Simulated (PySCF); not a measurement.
## Energy and gradient calculation of SnNH3F

The run: energy and gradient calculation of SnNH3F, multiplicity 2, SMILES [NH2][SnH][F]. Method and program: PBE0/def2-SVP, UKS, core potentials def2-svp (PySCF 2.14.0).

The geometry comes from this level: PBE0-D4/def2-TZVP. Figures and captions count atoms from 1; the log counts them from 0 in places.

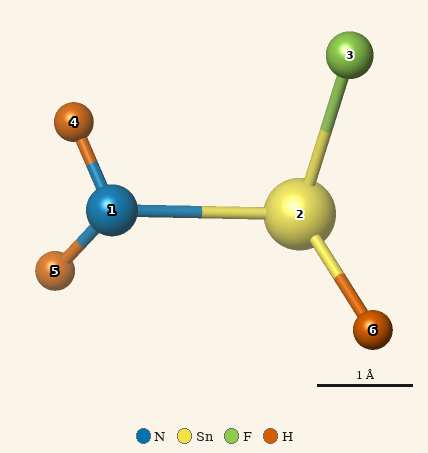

Fig. 1: The structure as given in the input (ball-and-stick view, seen at a tilt; atoms are numbered from 1 in the order of the input). Sticks mark near contacts.

### Input file (calc.py)
```python
import pyscf.grad
from pyscf import gto, dft

mol = gto.Mole()
mol.atom = [
    ('N', (-0.572300, 0.218600, -0.844500)),
    ('Sn', (0.196000, -0.531800, 0.883000)),
    ('F', (2.076100, -0.368700, 0.452600)),
    ('H', (-0.046400, -0.061900, -1.664800)),
    ('H', (-1.552900, 0.032100, -1.016500)),
    ('H', (-0.058500, 0.647800, 2.143900)),
]
mol.max_memory = 1860
mol.spin = 1
mol.ecp = {'Sn': 'def2-svp'}
mol.basis = 'def2-svp'
mol.verbose = 4
mol.build()

mf = dft.UKS(mol, xc='pbe0')
mf.grids.level = 5
mf.conv_tol = 1e-10
mf.kernel()
if not mf.converged:
    mf = mf.newton().run(mf.mo_coeff, mf.mo_occ)

e_tot = mf.e_tot
print(f'total energy: {e_tot:.8f} hartree')
grad = mf.Gradients().kernel()
dip = mf.dip_moment()
pop, q = mf.mulliken_pop()
```

Hardware: 1 thread of Intel Xeon (Sapphire Rapids), 16 GiB of memory available, shared host.

Launched with:
```bash
OMP_NUM_THREADS=1 python calc.py
```

### What the program printed
```
PySCF version 2.14.0

[INPUT] num. atoms = 6
[INPUT] num. electrons = 41
[INPUT] charge = 0
[INPUT] spin (= nelec alpha-beta = 2S) = 1
[INPUT] symmetry False subgroup None
[INPUT] Mole.unit = angstrom
[INPUT] Symbol           X                Y                Z      unit          X                Y                Z       unit  Magmom
[INPUT]  1 N     -0.572300000000   0.218600000000  -0.844500000000 AA   -1.081490261089   0.413094130830  -1.595873712195 Bohr   0.0
[INPUT]  2 Sn     0.196000000000  -0.531800000000   0.883000000000 AA    0.370386320415  -1.004956353044   1.668628167991 Bohr   0.0
[INPUT]  3 F      2.076100000000  -0.368700000000   0.452600000000 AA    3.923260407210  -0.696742022127   0.855290043978 Bohr   0.0
[INPUT]  4 H     -0.046400000000  -0.061900000000  -1.664800000000 AA   -0.087683292180  -0.116974047111  -3.146016052176 Bohr   0.0
[INPUT]  5 H     -1.552900000000   0.032100000000  -1.016500000000 AA   -2.934555698837   0.060660208599  -1.920906605620 Bohr   0.0
[INPUT]  6 H     -0.058500000000   0.647800000000   2.143900000000 AA   -0.110548978287   1.224164583493   4.051383838455 Bohr   0.0

nuclear repulsion = 134.387417643744
number of shells = 31
number of NR pGTOs = 130
number of NR cGTOs = 69
basis = def2-svp
ecp = {'Sn': 'def2-svp'}

******** <class 'pyscf.dft.uks.UKS'> ********
method = UKS
initial guess = minao
damping factor = 0
level_shift factor = 0
DIIS = <class 'pyscf.scf.diis.CDIIS'>
diis_start_cycle = 1
diis_space = 8
diis_damp = 0
SCF conv_tol = 1e-10
SCF conv_tol_grad = None
SCF max_cycles = 50
direct_scf = True
direct_scf_tol = 1e-13
number electrons alpha = 21  beta = 20
XC library pyscf.dft.libxc version 7.0.0
    S. Lehtola, C. Steigemann, M. J.T. Oliveira, and M. A.L. Marques.,  SoftwareX 7, 1–5 (2018)
XC functionals = pbe0
radial grids:
    Treutler-Ahlrichs [JCP 102, 346 (1995); DOI:10.1063/1.469408] (M4) radial grids

becke partition: Becke, JCP 88, 2547 (1988); DOI:10.1063/1.454033
pruning grids: <function nwchem_prune>
grids dens level: 5
symmetrized grids: False
atomic radii adjust function: <function treutler_atomic_radii_adjust>
small_rho_cutoff = 0
Set gradient conv threshold to 1e-05
tot grids = 203616
init E= -347.510927571572
  alpha nocc = 21  HOMO = -0.685410557319667  LUMO = -0.63127394729738
  beta  nocc = 20  HOMO = -0.828622466928838  LUMO = -0.685410557319667

WARN: HOMO -0.685410557319667 >= LUMO -0.685410557319667

cycle= 1 E= -369.121021242671  delta_E= -21.6  |g|= 1.69  |ddm|= 5.01
  alpha nocc = 21  HOMO = -0.0840006470886543  LUMO = -0.00996758358318672
  beta  nocc = 20  HOMO = -0.108799102032457  LUMO = -0.0754784992769508
  HOMO = -0.0840006470887  LUMO = -0.075478499277  gap/eV = 0.23190
cycle= 2 E= -368.508798543501  delta_E= 0.612  |g|= 1.93  |ddm|= 5.28
  alpha nocc = 21  HOMO = -0.166083150849143  LUMO = 0.00698709744320425
  beta  nocc = 20  HOMO = -0.209552008394599  LUMO = -0.0999003030811529
  HOMO = -0.166083150849  LUMO = -0.0999003030812  gap/eV = 1.80093
cycle= 3 E= -370.222833641825  delta_E= -1.71  |g|= 0.526  |ddm|= 3.77
  alpha nocc = 21  HOMO = -0.20016929841562  LUMO = -0.0058675425286023
  beta  nocc = 20  HOMO = -0.322476536075597  LUMO = -0.164518184982189
  HOMO = -0.200169298416  LUMO = -0.164518184982  gap/eV = 0.97012
cycle= 4 E= -370.309559949628  delta_E= -0.0867  |g|= 0.451  |ddm|= 0.954
  alpha nocc = 21  HOMO = -0.213775364417579  LUMO = 0.00921553919479886
  beta  nocc = 20  HOMO = -0.277357726480961  LUMO = -0.126816258690368
  HOMO = -0.213775364418  LUMO = -0.12681625869  gap/eV = 2.36628
cycle= 5 E= -370.40342915784  delta_E= -0.0939  |g|= 0.0827  |ddm|= 0.332
  alpha nocc = 21  HOMO = -0.226584927353873  LUMO = 0.00549283268353307
  beta  nocc = 20  HOMO = -0.276341234730459  LUMO = -0.124786784628476
  HOMO = -0.226584927354  LUMO = -0.124786784628  gap/eV = 2.77007
cycle= 6 E= -370.407666176651  delta_E= -0.00424  |g|= 0.0361  |ddm|= 0.116
  alpha nocc = 21  HOMO = -0.227623684833834  LUMO = 0.00503500168148463
  beta  nocc = 20  HOMO = -0.279651511909623  LUMO = -0.122557026415123
  HOMO = -0.227623684834  LUMO = -0.122557026415  gap/eV = 2.85901
cycle= 7 E= -370.408169651335  delta_E= -0.000503  |g|= 0.02  |ddm|= 0.0411
  alpha nocc = 21  HOMO = -0.227508587223024  LUMO = 0.00554956567287945
  beta  nocc = 20  HOMO = -0.280469617252106  LUMO = -0.120183511643493
  HOMO = -0.227508587223  LUMO = -0.120183511643  gap/eV = 2.92046
cycle= 8 E= -370.408405863867  delta_E= -0.000236  |g|= 0.00494  |ddm|= 0.0268
  alpha nocc = 21  HOMO = -0.228050177104205  LUMO = 0.00522365630146027
  beta  nocc = 20  HOMO = -0.280868695460686  LUMO = -0.120299279617317
  HOMO = -0.228050177104  LUMO = -0.120299279617  gap/eV = 2.93205
cycle= 9 E= -370.408434029842  delta_E= -2.82e-05  |g|= 0.00155  |ddm|= 0.0137
  alpha nocc = 21  HOMO = -0.228048976797183  LUMO = 0.00518131679064382
  beta  nocc = 20  HOMO = -0.280772783700382  LUMO = -0.120367558896636
  HOMO = -0.228048976797  LUMO = -0.120367558897  gap/eV = 2.93016
cycle= 10 E= -370.408436204243  delta_E= -2.17e-06  |g|= 0.000579  |ddm|= 0.00299
  alpha nocc = 21  HOMO = -0.228040873500316  LUMO = 0.00516574482308485
  beta  nocc = 20  HOMO = -0.280827499745591  LUMO = -0.120376234546491
  HOMO = -0.2280408735  LUMO = -0.120376234546  gap/eV = 2.92970
cycle= 11 E= -370.408436577809  delta_E= -3.74e-07  |g|= 0.000142  |ddm|= 0.00152
  alpha nocc = 21  HOMO = -0.228032347009702  LUMO = 0.00516475369881775
  beta  nocc = 20  HOMO = -0.280824986170984  LUMO = -0.120377659232904
  HOMO = -0.22803234701  LUMO = -0.120377659233  gap/eV = 2.92943
cycle= 12 E= -370.408436604662  delta_E= -2.69e-08  |g|= 3.29e-05  |ddm|= 0.000392
  alpha nocc = 21  HOMO = -0.22803476869062  LUMO = 0.00516380396432581
  beta  nocc = 20  HOMO = -0.280826084911546  LUMO = -0.120379033532405
  HOMO = -0.228034768691  LUMO = -0.120379033532  gap/eV = 2.92946
cycle= 13 E= -370.408436606056  delta_E= -1.39e-09  |g|= 1.28e-05  |ddm|= 8.75e-05
  alpha nocc = 21  HOMO = -0.228034763428976  LUMO = 0.00516394551400268
  beta  nocc = 20  HOMO = -0.280824175785135  LUMO = -0.120377639346167
  HOMO = -0.228034763429  LUMO = -0.120377639346  gap/eV = 2.92950
cycle= 14 E= -370.408436606234  delta_E= -1.78e-10  |g|= 2.86e-06  |ddm|= 4.07e-05
  alpha nocc = 21  HOMO = -0.22803481733327  LUMO = 0.0051639721264749
  beta  nocc = 20  HOMO = -0.280824329325089  LUMO = -0.120377489600664
  HOMO = -0.228034817333  LUMO = -0.120377489601  gap/eV = 2.92951
cycle= 15 E= -370.40843660624  delta_E= -5.34e-12  |g|= 8.44e-07  |ddm|= 6.92e-06
  alpha nocc = 21  HOMO = -0.228034851724473  LUMO = 0.00516391485079026
  beta  nocc = 20  HOMO = -0.280824087055979  LUMO = -0.120377492806906
  HOMO = -0.228034851724  LUMO = -0.120377492807  gap/eV = 2.92951
```

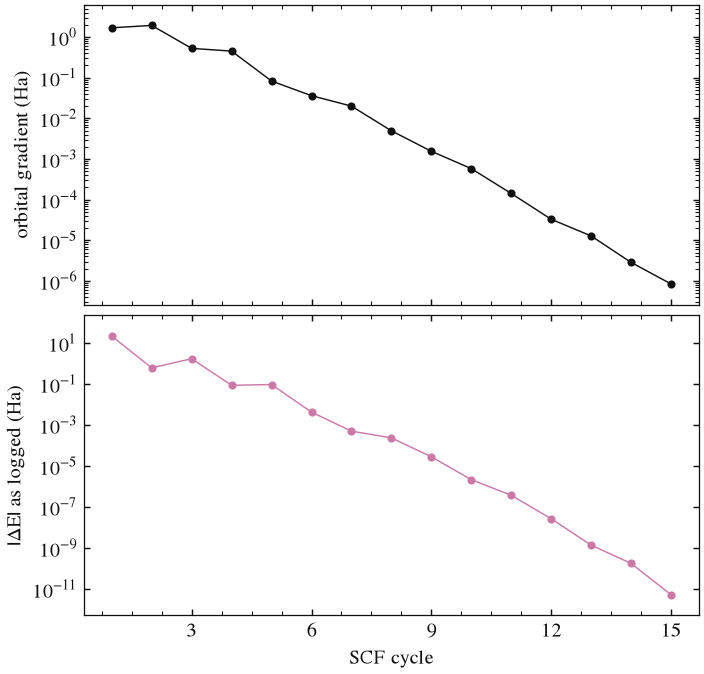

Fig. 2: Convergence of the self-consistent field: orbital gradient and size of the energy change against the SCF cycle. The residual falls almost steadily, with no more than small rises.

```
Extra cycle  E= -370.408436606241  delta_E= -1.65e-12  |g|= 1.16e-06  |ddm|= 2.52e-06
converged SCF energy = -370.408436606241  <S^2> = 0.75645597  2S+1 = 2.0064456
total energy: -370.40843661 hartree

******** <class 'pyscf.grad.uks.Gradients'> for <class 'pyscf.dft.uks.UKS'> ********
unit = Eh/Bohr
grid_response = False
--------------- UKS gradients ---------------
         x                y                z
0 N     0.0006197081    -0.0045336292     0.0005194740
1 Sn     0.0046785002     0.0048205103    -0.0070071207
2 F    -0.0083547081    -0.0004870521     0.0018087447
3 H    -0.0027103440     0.0010257968     0.0047378939
4 H     0.0053195343     0.0007540918     0.0013044051
5 H     0.0004626011    -0.0015607340    -0.0013653680
----------------------------------------------
Dipole moment(X, Y, Z, Debye): -3.07518, -1.18430, -0.44600
 ** Mulliken pop       alpha | beta **
pop of  0 N 1s        0.99378 | 0.99381
pop of  0 N 2s        0.50367 | 0.49542
pop of  0 N 3s        0.25340 | 0.25722
pop of  0 N 2px       0.37390 | 0.36721
pop of  0 N 2py       0.50621 | 0.35983
pop of  0 N 2pz       0.39138 | 0.36649
pop of  0 N 3px       0.18472 | 0.18112
pop of  0 N 3py       0.39941 | 0.33705
pop of  0 N 3pz       0.22803 | 0.21356
pop of  0 N 3dxy      0.00104 | 0.00096
pop of  0 N 3dyz      0.00121 | 0.00115
pop of  0 N 3dz^2     0.00113 | 0.00113
pop of  0 N 3dxz      0.00110 | 0.00110
pop of  0 N 3dx2-y2    0.00089 | 0.00118
pop of  1 Sn 4s        0.80010 | 0.80080
pop of  1 Sn 5s        0.21490 | 0.21064
pop of  1 Sn 6s        0.61150 | 0.52058
pop of  1 Sn 7s        0.21910 | 0.10257
pop of  1 Sn 4px       0.54372 | 0.54385
pop of  1 Sn 4py       0.53738 | 0.54628
pop of  1 Sn 4pz       0.54119 | 0.54081
pop of  1 Sn 5px       0.45648 | 0.45657
pop of  1 Sn 5py       0.46493 | 0.45333
pop of  1 Sn 5pz       0.45994 | 0.46069
pop of  1 Sn 6px       0.14830 | 0.14674
pop of  1 Sn 6py       0.32409 | 0.10647
pop of  1 Sn 6pz       0.21843 | 0.23126
pop of  1 Sn 7px       0.02210 | 0.02109
pop of  1 Sn 7py       0.17861 | 0.09009
pop of  1 Sn 7pz       0.06441 | 0.07898
pop of  1 Sn 4dxy      0.97259 | 0.97432
pop of  1 Sn 4dyz      0.97157 | 0.97316
pop of  1 Sn 4dz^2     0.97184 | 0.97214
pop of  1 Sn 4dxz      0.97340 | 0.97402
pop of  1 Sn 4dx2-y2    0.97261 | 0.97445
pop of  1 Sn 5dxy      0.04862 | 0.04561
pop of  1 Sn 5dyz      0.05497 | 0.04914
pop of  1 Sn 5dz^2     0.04517 | 0.04296
pop of  1 Sn 5dxz      0.05242 | 0.05223
pop of  1 Sn 5dx2-y2    0.04189 | 0.03855
pop of  2 F 1s        0.99513 | 0.99512
pop of  2 F 2s        0.55979 | 0.55765
pop of  2 F 3s        0.42079 | 0.42329
pop of  2 F 2px       0.51898 | 0.50653
pop of  2 F 2py       0.58335 | 0.55995
pop of  2 F 2pz       0.57159 | 0.57030
pop of  2 F 3px       0.33956 | 0.33743
pop of  2 F 3py       0.38052 | 0.37825
pop of  2 F 3pz       0.37796 | 0.37865
pop of  2 F 3dxy      0.00031 | 0.00031
pop of  2 F 3dyz      0.00002 | 0.00002
pop of  2 F 3dz^2     0.00018 | 0.00018
pop of  2 F 3dxz      0.00035 | 0.00035
pop of  2 F 3dx2-y2    0.00052 | 0.00051
pop of  3 H 1s        0.34753 | 0.35553
pop of  3 H 2s        0.05107 | 0.05278
pop of  3 H 2px       0.00743 | 0.00751
pop of  3 H 2py       0.00748 | 0.00616
pop of  3 H 2pz       0.00950 | 0.00914
pop of  4 H 1s        0.35049 | 0.35786
pop of  4 H 2s        0.05121 | 0.05506
pop of  4 H 2px       0.01182 | 0.01160
pop of  4 H 2py       0.00737 | 0.00614
pop of  4 H 2pz       0.00534 | 0.00529
pop of  5 H 1s        0.39182 | 0.27409
pop of  5 H 2s        0.25580 | 0.16140
pop of  5 H 2px       0.00022 | 0.00019
pop of  5 H 2py       0.00184 | 0.00226
pop of  5 H 2pz       0.00194 | 0.00187
In total            21.00000 | 20.00000
 ** Mulliken atomic charges   ( Nelec_alpha | Nelec_beta ) **
charge of  0N =     -0.41711  (     3.83987      3.57724 )
charge of  1Sn =      0.68241  (    10.91025     10.40734 )
charge of  2F =     -0.45759  (     4.74903      4.70856 )
charge of  3H =      0.14588  (     0.42300      0.43112 )
charge of  4H =      0.13783  (     0.42623      0.43594 )
charge of  5H =     -0.09141  (     0.65161      0.43980 )
```

### Key numbers

```json
{"quantity": "outcome", "value": "converged"}
{"quantity": "total energy", "value": "−370.408437 hartree"}
{"quantity": "basis functions", "value": "69"}
{"quantity": "largest force", "value": "0.499 eV/Å"}
{"quantity": "⟨S²⟩", "value": "0.756"}
{"quantity": "dipole moment", "value": "3.33 D"}
{"quantity": "wall time", "value": "22 s"}
{"quantity": "peak memory", "value": "0.7 GiB"}
```

### Notes

Further notes kept with the run: the logged alpha LUMO, the gap or both are in doubt.
